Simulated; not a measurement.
# Single-point calculation of GaN2H4Br

The run: single-point calculation of GaN2H4Br, multiplicity 5, SMILES [NH2][Ga]([NH2])[Br]. Method and program: UKS PBE/aug-pcseg-2.

Some settings of this run were made unusual or wrong on purpose. The geometry was changed on purpose from one at this level: PBE0-D4/def2-TZVP. Figures and captions count atoms from 1; the log counts them from 0 in places.

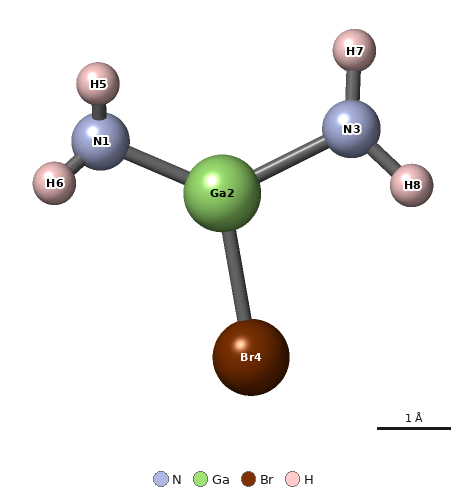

Fig. 1: The structure (ball-and-stick view, seen on its broad side; atoms are numbered from 1 in the order of the input). Sticks mark near contacts.

**Input**
```yaml
crystal:
  periodic: [false, false, false]
  atoms:
    - {symbol: N, position_ang: [-1.330952, 0.750092, -1.162843]}
    - {symbol: Ga, position_ang: [-0.387552, -0.254375, 0.040885]}
    - {symbol: N, position_ang: [1.579314, -0.398975, 0.338830]}
    - {symbol: Br, position_ang: [-1.381528, -1.722453, 1.511824]}
    - {symbol: H, position_ang: [-0.922940, 1.551446, -1.356293]}
    - {symbol: H, position_ang: [-2.202619, 0.850166, -0.950398]}
    - {symbol: H, position_ang: [2.249856, 0.128557, -0.333050]}
    - {symbol: H, position_ang: [1.788839, -1.005837, 1.293632]}
basis:
  gaussian: {orbitals: aug-pcseg-2, fitting: {mean_field: cc-pVTZ-jkfit}}
magnetization: {spin_polarized: true, initial_magnetization: 4}
hamiltonian: {xc: {name: PBE}}
scf: {lower_state_search: off}
output: {forces: true}
```

Command:
```bash
dft run in.yaml --threads 4 --pin off --events-out ev --progress --plain --max-ram 10444MiB
```

**What the program printed**
```
Functional definition: PBE
  name "PBE"
  cite "Perdew, Burke & Ernzerhof, Phys. Rev. Lett. 77, 3865 (1996) doi:10.1103/PhysRevLett.77.3865"
  parent pbe
  parameter kappa = 0.804
  parameter beta = 0.06672455060314922
  exchange = pbe_x(kappa = kappa, mu = beta*pi^2/3)
  correlation = pbe_c(beta = beta)
these checks for a lower state are left out or cut short: stability, starts, cluster_reference, orbital_swaps, neighbouring_geometries, increment
692 factors; integrals over basis functions are off by at most 7.8e-1 eV
mean field evaluation 1: about -125401.7328 eV, gradient 9.1e1 eV
mean field evaluation 2: about -124709.0410 eV, gradient 2.6e2 eV
mean field evaluation 4: about -125438.0323 eV, gradient 2.7e1 eV
mean field evaluation 8: about -125443.8073 eV, gradient 7.0e0 eV
mean field evaluation 16: about -125444.1757 eV, gradient 7.6e-2 eV
mean field -125444.17572037 eV, -4609.9884286072 hartree, gradient 5.7e-6 eV, S^2 6.005959; 0 other end points of the search recorded, 0 dependent functions left out
the calculation of the forces begins
reference -125444.17581286 eV, -4609.9884320064 hartree; 44, 40 occupied and 258, 262 virtual orbitals, 692 factors
Total energy: -125444.17581286 eV, -4609.9884320064 hartree
Atom 0 at    -1.330952     0.750092    -1.162843 Å, force     2.781724    -4.070166    -1.786691 eV/Å
Atom 1 at    -0.387552    -0.254375     0.040885 Å, force     1.404613    -0.786704     0.938112 eV/Å
Atom 2 at     1.579314    -0.398975     0.338830 Å, force     0.983985    -0.745811     1.122021 eV/Å
Atom 3 at    -1.381528    -1.722453     1.511824 Å, force    -0.958735    -1.121113     1.010587 eV/Å
Atom 4 at    -0.922940     1.551446    -1.356293 Å, force     2.505917     5.280114    -1.648354 eV/Å
Atom 5 at    -2.202619     0.850166    -0.950398 Å, force    -7.422463     0.868735     1.236813 eV/Å
Atom 6 at     2.249856     0.128557    -0.333050 Å, force     0.065404    -0.876740     1.173757 eV/Å
Atom 7 at     1.788839    -1.005837     1.293632 Å, force     0.639554     1.451684    -2.046246 eV/Å
Dipole moment:     0.079674     0.301269    -0.242144 e Å
Checks for a lower state left out: stability, starts, cluster_reference, orbital_swaps, neighbouring_geometries, increment
```

**What the run reported**

| quantity | value |
| --- | --- |
| outcome | converged |
| total energy | −125444.1758 eV |
| ⟨S²⟩ | 6.006 |
| largest force (length of the vector) | 7.575 eV/Å |
| dipole moment | 1.90 D |
| hardware | 4 threads of Arm Neoverse V1, 23 GiB of memory available, shared host |
| wall time | 5.5 s (CPU time 19 s) |
| peak memory | 0.56 GiB |

This input holds a deliberate fault: spin. The run converged all the same; its numbers are those of the faulty input and shouldn't be used.
